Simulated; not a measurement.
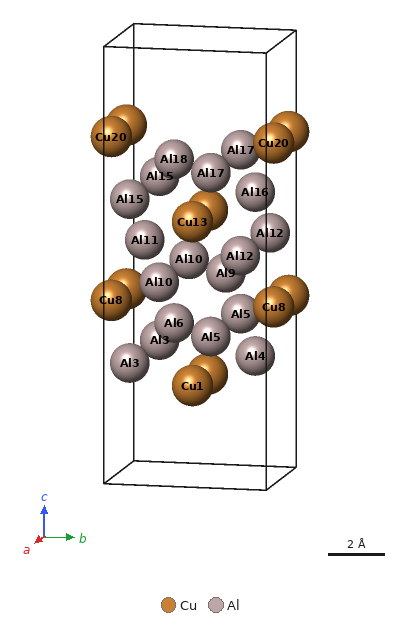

Figure 1. The structure as given in the input (spheres-only view of the cell of the calculation, with the vacuum cut short, seen slightly off an axis; atoms are numbered from 1 in the order of the input). An atom can appear more than once, as a periodic image.

Single-point calculation, with input and output: Al3Cu2

Al3Cu2 (slab, 20 atoms in the cell), computed with DFT, PBEsol, plane waves, PAW, no spin polarisation.

The structure derives from an entry of the Crystallography Open Database. Figures and captions count atoms from 1; the log counts them from 0 in places.

## The input
```yaml
crystal:
  lattice:
    - [4.8278486183, 0.0, 0.0]
    - [0.0, 5.9931013832, 0.0]
    - [0.0, 0.0, 23.9896520748]
  atoms:
    - { symbol: Cu, position: [0.75, 0.5, 0.3126347967] }
    - { symbol: Cu, position: [0.25, 0.5, 0.3126347967] }
    - { symbol: Al, position: [0.0, 0.1593199577, 0.3524361517] }
    - { symbol: Al, position: [0.5, 0.8406800423, 0.3524361517] }
    - { symbol: Al, position: [0.0, 0.6593199577, 0.3977435772] }
    - { symbol: Al, position: [0.5, 0.3406800423, 0.3977435772] }
    - { symbol: Cu, position: [0.25, 0.0, 0.4375449322] }
    - { symbol: Cu, position: [0.75, 0.0, 0.4375449322] }
    - { symbol: Al, position: [0.5, 0.6593199577, 0.4773462873] }
    - { symbol: Al, position: [0.0, 0.3406800423, 0.4773462873] }
    - { symbol: Al, position: [0.5, 0.1593199577, 0.5226537127] }
    - { symbol: Al, position: [0.0, 0.8406800423, 0.5226537127] }
    - { symbol: Cu, position: [0.75, 0.5, 0.5624550678] }
    - { symbol: Cu, position: [0.25, 0.5, 0.5624550678] }
    - { symbol: Al, position: [0.0, 0.1593199577, 0.6022564228] }
    - { symbol: Al, position: [0.5, 0.8406800423, 0.6022564228] }
    - { symbol: Al, position: [0.0, 0.6593199577, 0.6475638483] }
    - { symbol: Al, position: [0.5, 0.3406800423, 0.6475638483] }
    - { symbol: Cu, position: [0.25, 0.0, 0.6873652033] }
    - { symbol: Cu, position: [0.75, 0.0, 0.6873652033] }
basis:
  ecutwfc: 420
kpoints:
  mp_grid: { grid: [7, 6, 1] }
hamiltonian:
  xc: pbesol
scf:
  occupations: { method: methfessel_paxton, width: 0.3 }
  mixing: { algorithm: broyden, beta: 0.7, ndim: 2 }
output:
  forces: true
  eigenvalues: true
  stress: true
efield:
  axis: 3
  dipole_correction: true
  ramp_width: 0.04
```

Launched with:
```bash
dft run input.yaml --threads 2 --pin off --max-ram 5120MiB --backend cpu --events-out ev --progress --plain --runs-dir out
```

## The program's output
```
Engine: dft, x86_64-unknown-linux-gnu
Pseudopotentials: kind: paw
Pseudopotential: Cu, paw, valence charge 19, recommended cutoff 420 eV (normal), Cu.paw
Pseudopotential: Al, paw, valence charge 3, recommended cutoff 420 eV (normal), Al.paw
Functional definition: PBEsol
  exchange = pbesol_x
  correlation = pbesol_c
Crystal: 20 atoms, lattice volume = 694.111 Å³
Basis set: ecut = 420 eV, 13457 PW (Γ), exchange–correlation on 72×90×324 points (8 copies of the dense FFT grid, shifted against one another)
Bands: 114, of which v1, the nominal top of the filled ones, is band 94 counted from 1 (93 counted from 0)
Symmetry: 4 space group operations
k-points: 16 of 42
Non-local potential: Cu, projectors of the file, l = 0: 3, l = 1: 2, l = 2: 3, l = 3: 1
Non-local potential: Al, projectors of the file, l = 0: 2, l = 1: 2, l = 2: 1
PAW form: soft (Blöchl's): semilocal exchange-correlation on the pseudo side does not see the compensation charge
PAW frozen core: Cu, regenerated for the run's functional, and the local potential with it (the file was generated under x = pbe(κ = 0.804, μ = 0.2195149727645171), c = pbe(β = 0.06672455060314922))
PAW frozen core: Al, regenerated for the run's functional, and the local potential with it (the file was generated under x = pbe(κ = 0.804, μ = 0.2195149727645171), c = pbe(β = 0.06672455060314922))
PAW one-centre angular grid: Cu, 590 points (default); XC on 64 Gauss nodes
PAW one-centre angular grid: Al, 110 points (default); XC on 64 Gauss nodes
Initial density: superposition of atomic densities (neutral atoms: chi_scale 0, normalization atom), corrected by the library's trained network
Initial wavefunctions: pseudopotential atomic-orbital guess
Functional: x = pbesol(κ = 0.804, μ = 0.12345679012345678), c = pbesol(β = 0.046)
SCF iter   1: F=—  HF=-59002.009413 eV  |F-HF|=—  |Δ(HF+E_count)|=         —  Δρ=6.03e-3  dr2=3.87e-1  ethr=1.77e-3  p=0.000 e·Å  D=2.48e-13 V/Å  ΔV_dip=-0.00 eV  dr2_dipole=1.99e-6  V_vac-E_F(+/−)=4.51/4.51 eV  ⟨swp⟩=8.2  Hψ=8291  notcnv=0
efield: sawtooth ramp at fractional position 0.9800 (placed from the atoms, in the widest stretch of the axis that holds none; the zero of the levels goes with the place), width 0.0400; the density the first Hamiltonian is built on has a dipole p = 0.000 e·Å; the dipole correction subtracts the counter field D = 2.48e-13 V/Å, which shifts the + side's vacuum level by -0.00 eV against the − side's; the planar-averaged density in the ramp window peaks in size at 3.0e-5 e/Å³
preconditioner: auto → LDOS  [metal: Δε(μ)=0.004 eV  Ē_g=6.369 eV  σ=0.300 eV  W_gap=0.01  n_scr=126 (ndim 2)  ℏωp=15.7 eV  f_vac=0.513  D(μ)=7.67/eV (n_scr^D=34)  β=0.7 kept]
SCF iter   2: F=—  HF=-59002.034058 eV  |F-HF|=—  |Δ(HF+E_count)|=   2.46e-2  S|Δr|=    0.00e0  Δρ=8.07e-3  dr2=2.80e-1  ethr=2.06e-4  p=-0.000 e·Å  D=-2.25e-5 V/Å  ΔV_dip=0.00 eV  dr2_dipole=1.72e-7  V_vac-E_F(+/−)=4.54/4.54 eV  ⟨swp⟩=2.6  Hψ=3741  notcnv=0  defer=1  κ⁻¹=1.0e0(r=1)
SCF iter   3: F=—  HF=-59001.999049 eV  |F-HF|=—  |Δ(HF+E_count)|=   3.50e-2  S|Δr|=    0.00e0  Δρ=5.04e-3  dr2=1.13e-1  ethr=1.49e-4  p=-0.000 e·Å  D=-1.73e-5 V/Å  ΔV_dip=0.00 eV  dr2_dipole=1.46e-6  V_vac-E_F(+/−)=4.49/4.49 eV  ⟨swp⟩=2.0  Hψ=2804  notcnv=0  defer=1  κ⁻¹=5.9e-2(r=2)
SCF iter   4: F=—  HF=-59001.979885 eV  |F-HF|=—  |Δ(HF+E_count)|=   1.92e-2  S|Δr|=    0.00e0  Δρ=4.58e-4  dr2=1.35e-3  ethr=5.99e-5  p=-0.000 e·Å  D=-5.73e-6 V/Å  ΔV_dip=0.00 eV  dr2_dipole=2.18e-8  V_vac-E_F(+/−)=4.51/4.51 eV  ⟨swp⟩=2.0  Hψ=2806  notcnv=0  κ⁻¹=1.2e-2(r=2)
SCF iter   5: F=—  HF=-59001.979993 eV  |F-HF|=—  |Δ(HF+E_count)|=   1.08e-4  S|Δr|=    0.00e0  Δρ=6.85e-4  dr2=2.12e-3  ethr=7.17e-7  p=0.000 e·Å  D=4.00e-6 V/Å  ΔV_dip=-0.00 eV  dr2_dipole=1.17e-7  V_vac-E_F(+/−)=4.52/4.52 eV  ⟨swp⟩=3.1  Hψ=3925  notcnv=0  κ⁻¹=4.1e-2(r=2)
SCF iter   6: F=—  HF=-59001.979686 eV  |F-HF|=—  |Δ(HF+E_count)|=   3.07e-4  S|Δr|=    0.00e0  Δρ=1.15e-4  dr2=9.83e-5  ethr=7.17e-7  p=-0.000 e·Å  D=-1.43e-6 V/Å  ΔV_dip=0.00 eV  dr2_dipole=1.03e-9  V_vac-E_F(+/−)=4.52/4.52 eV  ⟨swp⟩=2.0  Hψ=2468  notcnv=0  κ⁻¹=5.3e-2(r=2)
SCF iter   7: F=—  HF=-59001.979862 eV  |F-HF|=—  |Δ(HF+E_count)|=   1.75e-4  S|Δr|=    0.00e0  Δρ=9.76e-5  dr2=4.77e-5  ethr=5.23e-8  p=-0.000 e·Å  D=-6.70e-7 V/Å  ΔV_dip=0.00 eV  dr2_dipole=6.17e-11  V_vac-E_F(+/−)=4.53/4.53 eV  ⟨swp⟩=2.0  Hψ=2728  notcnv=0  κ⁻¹=8.7e-2(r=2)
SCF iter   8: F=—  HF=-59001.979857 eV  |F-HF|=—  |Δ(HF+E_count)|=   4.17e-6  S|Δr|=    0.00e0  Δρ=2.91e-5  dr2=7.85e-6  ethr=2.54e-8  p=-0.000 e·Å  D=-6.05e-7 V/Å  ΔV_dip=0.00 eV  dr2_dipole=2.70e-10  V_vac-E_F(+/−)=4.53/4.53 eV  ⟨swp⟩=2.0  Hψ=2483  notcnv=0  κ⁻¹=5.2e-2(r=2)
SCF iter   9: F=—  HF=-59001.979859 eV  |F-HF|=—  |Δ(HF+E_count)|=   1.46e-6  S|Δr|=    0.00e0  Δρ=2.18e-5  dr2=2.39e-6  ethr=4.18e-9  p=-0.000 e·Å  D=-5.92e-7 V/Å  ΔV_dip=0.00 eV  dr2_dipole=2.41e-11  V_vac-E_F(+/−)=4.53/4.53 eV  ⟨swp⟩=3.0  Hψ=3496  notcnv=0  κ⁻¹=1.3e-1(r=2)
SCF iter  10: F=—  HF=-59001.979859 eV  |F-HF|=—  |Δ(HF+E_count)|=   2.03e-7  S|Δr|=    0.00e0  Δρ=7.17e-6  dr2=3.70e-7  ethr=1.27e-9  p=0.000 e·Å  D=1.25e-7 V/Å  ΔV_dip=-0.00 eV  dr2_dipole=1.21e-10  V_vac-E_F(+/−)=4.53/4.53 eV  ⟨swp⟩=2.5  Hψ=2765  notcnv=0  κ⁻¹=4.6e-2(r=2)
SCF iter  11: F=—  HF=-59001.979859 eV  |F-HF|=—  |Δ(HF+E_count)|=   3.65e-8  S|Δr|=    0.00e0  Δρ=1.22e-5  dr2=6.34e-7  ethr=5.32e-11  p=-0.000 e·Å  D=-6.99e-7 V/Å  ΔV_dip=0.00 eV  dr2_dipole=3.81e-10  V_vac-E_F(+/−)=4.53/4.53 eV  ⟨swp⟩=16.8  Hψ=9201  notcnv=0  κ⁻¹=5.4e-1(r=2)
SCF iter  12: F=-59001.979859 eV  HF=-59001.979859 eV  |F-HF|=2.80e-8  |Δ(HF+E_count)|=   3.94e-8  S|Δr|=    0.00e0  Δρ=2.50e-6  dr2=3.92e-8  ethr=5.32e-11  p=0.000 e·Å  D=1.39e-7 V/Å  ΔV_dip=-0.00 eV  dr2_dipole=3.39e-11  V_vac-E_F(+/−)=4.53/4.53 eV  ⟨swp⟩=4.8  Hψ=7926  notcnv=0
SCF 1 converged in 12 iterations: F = -59001.979859 eV  dr2 = 3.92e-8
  greatest PAW one-centre occupation: 1.000 electrons in one spin orbital (limit 2), on the Cu atom at site 19 (counted from 0), in its partial waves of l = 0
```

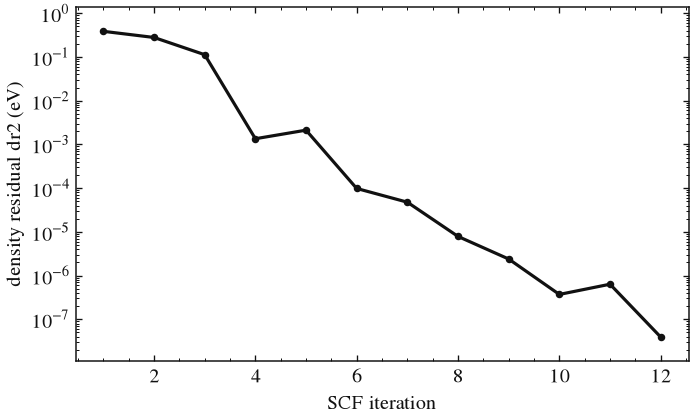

Figure 2. Convergence of the self-consistent field: density residual dr2 against the SCF iteration. The residual falls almost steadily, with no more than small rises.

```
SCF converged after 12 iterations
Stability not checked: this state was not tested for a lower state beside it, because cold or Methfessel-Paxton smearing, or corrected tetrahedra, fill the levels in a way that the test cannot read (fill_not_monotonic; see scf.lower_state_search)
Free energy (F): -59001.979859 eV
Harris-Foulkes:  -59001.979859 eV  (|F-HF|=2.80e-8)
Internal energy: -59001.984774 eV  (E = F + TS)
E sigma→0 (E₀):  -59001.981087 eV
Entropy (-TS):   0.004915 eV (0.246 meV/atom)
Fermi energy:    1.995300 eV
Step filling:    the computed levels leave a gap of 0.0000 eV = 0.0 smearing widths at the electron count; against every level under it full and every level over it empty, smearing changes F+E_penalty+E_count by -9.838 meV and its σ→0 estimate by -11.066 meV
Dipole field:    D = 0.000004 V/Å  (p = 0.000017 e·Å, saw-weighted, corrected)
Work function:   Φ+ = 4.5333 eV   Φ− = 4.5334 eV
Levels:          The Fermi level and band energies are counted from a zero that moves with the ramp; work functions are not
--- Per-component energies (eV) ---
  E_band       = -5304.852481
  E_kinetic    = 2670.599530
  E_local      = -176621.787729  (includes V_loc(G=0)·N_el)
  E_nonlocal   = 3237.900579
  E_hartree    = 85145.244144
  E_xc         = -1181.388158
  E_vxc        = -1268.269640  (∫ρ·V_xc dr)
  E_paw        = -18452.745016  (= ΣΔE_a)
  E_vpaw       = -3613.819306  (= ΣTr[D̂ρ^β])
  E_aug_tail   = 0.002123  (compensation charges beyond the density's cutoff)
  E_efield     = 0.000000  (sawtooth field / dipole correction)
  E_vefield    = 0.000000  (∫n·V_field dr)
  E_ewald      = 46198.310467
  E_core_change = 1.879286  (= ΣΔE_core)
  E_smearing   = 0.004915  (= −TS)
  E_closure    = -0.000000  (closes the sum)
  Σ components = -59001.979859   (vs F -59001.979859, Δ=0.00e0)
--- Forces (eV/Å), atoms counted from 1 ---
  atom   1  Cu     0.00000000     0.00000000     0.59525773
  atom   2  Cu     0.00000000    -0.00000000     0.59525773
  atom   3  Al     0.00000000     0.15756137    -0.16635811
  atom   4  Al     0.00000000    -0.15756137    -0.16635811
  atom   5  Al     0.00000000     0.08266921    -0.24271974
  atom   6  Al     0.00000000    -0.08266921    -0.24271974
  atom   7  Cu     0.00000000     0.00000000     0.00624184
  atom   8  Cu     0.00000000     0.00000000     0.00624184
  atom   9  Al     0.00000000     0.05772758    -0.02702206
  atom  10  Al     0.00000000    -0.05772758    -0.02702206
  atom  11  Al     0.00000000     0.05771215     0.02700728
  atom  12  Al     0.00000000    -0.05771215     0.02700728
  atom  13  Cu     0.00000000     0.00000000    -0.00624372
  atom  14  Cu     0.00000000     0.00000000    -0.00624372
  atom  15  Al     0.00000000     0.08265442     0.24273224
  atom  16  Al     0.00000000    -0.08265442     0.24273224
  atom  17  Al     0.00000000     0.15757336     0.16637309
  atom  18  Al     0.00000000    -0.15757336     0.16637309
  atom  19  Cu     0.00000000     0.00000000    -0.59529251
  atom  20  Cu     0.00000000    -0.00000000    -0.59529251
  max |Σ_I F_I| component: 4.79e-5 eV/Å
--- Stress (GPa, compression-positive) ---
       -0.732626       0.000000       0.000000
        0.000000      -1.960004       0.000000
        0.000000       0.000000      -1.371695
  P = ⅓ Tr σ = -1.3548 GPa (-13.548 kbar)
--- Band table (eV; the first three rows and the last of 16) ---
  k-point 0: bands = ["-111.6059", "-111.6058", "-111.5957", "-111.5956", "-110.5087", "-110.5086", "-110.4984", "-110.4983", "-69.1345", "-69.1345", "-69.1321", "-69.1320", "-69.1252", "-69.1252", "-69.1243", "-69.1242", "-69.1221", "-69.1221", "-69.0175", "-69.0174", "-68.1166", "-68.1165", "-68.0355", "-68.0354", "-68.0282", "-68.0282", "-68.0183", "-68.0182", "-68.0098", "-68.0097", "-67.9723", "-67.9722", "-8.7508", "-7.6725", "-6.0446", "-4.9349", "-4.7631", "-4.3074", "-4.0221", "-4.0057", "-3.5626", "-3.3829", "-3.3051", "-3.2972", "-3.2410", "-3.1449", "-3.0162", "-2.9452", "-2.7457", "-2.6325", "-2.4855", "-2.2761", "-2.2640", "-2.2159", "-2.1539", "-2.1523", "-2.1050", "-2.0868", "-2.0607", "-2.0376", "-1.8816", "-1.7473", "-1.7088", "-1.5038", "-1.4619", "-1.3839", "-1.3815", "-1.3801", "-1.3777", "-1.3142", "-1.1302", "-1.1217", "-1.0425", "-0.9828", "-0.9620", "-0.9007", "-0.8806", "-0.7835", "-0.7252", "-0.4534", "-0.3152", "-0.3152", "-0.2833", "-0.2828", "-0.0981", "0.0335", "0.2061", "0.4928", "0.8324", "1.0851", "1.2581", "1.2687", "1.3950", "1.4544", "2.0019", "2.3269", "2.6651", "2.7959", "2.9228", "2.9281", "3.5191", "3.6608", "3.6889", "3.9917", "4.1538", "4.4780", "4.5258", "4.9938", "5.1133", "5.5032", "5.6001", "5.6536", "5.7873", "6.0067"]
  k-point 1: bands = ["-111.6059", "-111.6058", "-111.5957", "-111.5956", "-110.5087", "-110.5086", "-110.4984", "-110.4983", "-69.1345", "-69.1345", "-69.1321", "-69.1320", "-69.1252", "-69.1252", "-69.1243", "-69.1242", "-69.1221", "-69.1221", "-69.0175", "-69.0174", "-68.1166", "-68.1165", "-68.0355", "-68.0354", "-68.0282", "-68.0282", "-68.0183", "-68.0182", "-68.0098", "-68.0097", "-67.9723", "-67.9722", "-8.6356", "-7.5612", "-5.9620", "-5.9537", "-4.9677", "-4.2667", "-3.8575", "-3.7419", "-3.4064", "-3.3895", "-3.3710", "-3.2076", "-3.1919", "-3.1782", "-2.8999", "-2.8670", "-2.7573", "-2.4922", "-2.4614", "-2.2941", "-2.2684", "-2.2308", "-2.1904", "-2.1422", "-2.1146", "-2.0387", "-2.0060", "-1.9842", "-1.8001", "-1.7494", "-1.6620", "-1.5878", "-1.3839", "-1.3820", "-1.3797", "-1.3778", "-1.2741", "-1.1984", "-1.1889", "-1.1572", "-1.0892", "-0.9942", "-0.9567", "-0.8835", "-0.8742", "-0.8322", "-0.7330", "-0.3866", "-0.3152", "-0.3152", "-0.2830", "-0.2828", "-0.1150", "-0.0229", "0.2683", "0.3253", "0.8499", "0.9401", "1.0563", "1.2746", "1.3800", "1.8318", "1.9151", "2.1087", "2.4072", "2.5162", "2.8652", "3.1251", "3.2847", "4.1675", "4.1991", "4.3394", "4.4153", "4.6419", "4.7608", "5.0424", "5.3247", "5.4413", "5.5094", "5.6594", "5.7270", "5.7604"]
  k-point 2: bands = ["-111.6059", "-111.6058", "-111.5957", "-111.5956", "-110.5087", "-110.5086", "-110.4984", "-110.4983", "-69.1345", "-69.1345", "-69.1321", "-69.1321", "-69.1252", "-69.1252", "-69.1243", "-69.1242", "-69.1221", "-69.1221", "-69.0175", "-69.0174", "-68.1166", "-68.1165", "-68.0355", "-68.0354", "-68.0282", "-68.0282", "-68.0183", "-68.0182", "-68.0098", "-68.0097", "-67.9723", "-67.9722", "-8.2915", "-7.2395", "-6.9236", "-5.9776", "-5.5621", "-4.5670", "-3.8797", "-3.4507", "-3.4429", "-3.3388", "-3.2205", "-3.1867", "-3.1567", "-2.9560", "-2.8736", "-2.7517", "-2.7390", "-2.4596", "-2.3321", "-2.2624", "-2.2197", "-2.1670", "-2.1510", "-2.1425", "-2.1138", "-2.0456", "-1.9947", "-1.9747", "-1.7060", "-1.5824", "-1.4981", "-1.4722", "-1.4468", "-1.3836", "-1.3826", "-1.3791", "-1.3781", "-1.2775", "-1.1693", "-1.1402", "-1.0524", "-0.9955", "-0.9527", "-0.8579", "-0.8526", "-0.7790", "-0.4991", "-0.3152", "-0.3152", "-0.2826", "-0.2823", "-0.2797", "-0.1123", "0.0617", "0.3094", "0.3165", "0.7241", "0.8615", "0.8713", "1.0733", "1.5326", "1.6016", "1.9423", "2.2259", "2.3203", "2.4891", "2.5354", "2.8609", "3.8136", "3.8909", "4.3024", "4.3542", "4.4469", "4.7966", "4.8455", "5.1015", "5.3442", "5.6839", "5.7097", "5.7693", "6.0556", "6.2956"]
  k-point 15: bands = ["-111.6019", "-111.6018", "-111.5997", "-111.5996", "-110.5047", "-110.5046", "-110.5024", "-110.5023", "-69.1305", "-69.1304", "-69.1282", "-69.1282", "-69.1282", "-69.1281", "-69.1260", "-69.1259", "-69.0836", "-69.0835", "-69.0596", "-69.0595", "-68.0796", "-68.0796", "-68.0608", "-68.0607", "-68.0244", "-68.0243", "-68.0221", "-68.0221", "-68.0007", "-68.0007", "-67.9932", "-67.9931", "-6.5789", "-6.5789", "-5.7366", "-5.7366", "-5.5590", "-5.5590", "-4.7787", "-4.7787", "-4.1979", "-4.1979", "-3.6646", "-3.6646", "-2.7454", "-2.7454", "-2.5649", "-2.5648", "-2.5213", "-2.5213", "-2.3895", "-2.3895", "-2.3280", "-2.3280", "-2.2646", "-2.2646", "-2.2369", "-2.2369", "-2.1145", "-2.1144", "-1.9003", "-1.9003", "-1.8486", "-1.8486", "-1.5937", "-1.5937", "-1.4350", "-1.4350", "-1.2955", "-1.2955", "-1.1766", "-1.1766", "-1.0966", "-1.0966", "-1.0183", "-1.0182", "-0.9617", "-0.9617", "-0.8931", "-0.8931", "-0.8701", "-0.8700", "-0.8381", "-0.8381", "-0.4945", "-0.4945", "-0.0483", "-0.0483", "1.4396", "1.4396", "1.8860", "1.8860", "2.1975", "2.1975", "2.7140", "2.7140", "3.2872", "3.2872", "3.4688", "3.4688", "4.1455", "4.1455", "4.1620", "4.1620", "4.9803", "4.9803", "5.5872", "5.5872", "5.6579", "5.6579", "6.1230", "6.1230", "6.6514", "6.6514"]
```

## Results in brief

| quantity | value |
| --- | --- |
| outcome | converged |
| electrons treated | 188 |
| free energy | −59001.9799 eV |
| Fermi energy | 1.995 eV |
| gap on the k-point mesh | none (metallic) |
| largest force (length of the vector) | 0.595 eV/Å |
| hardware | 2 threads of AMD EPYC (Zen 3), 32 GiB of memory available, shared host |
| wall time | 81 s (CPU time 2.7 min) |
| peak memory | 1.7 GiB |

## Notes

Settings chosen away from the usual ones: scf.mixing.algorithm set to broyden; scf.mixing.beta set to 0.7; scf.mixing.ndim set to 2; scf.occupations.method set to methfessel_paxton (from gaussian); scf.occupations.width set to 0.3 (from 0.1). These settings are looser than, or depart from, a standard set-up, so the numbers are not reference values for this system.
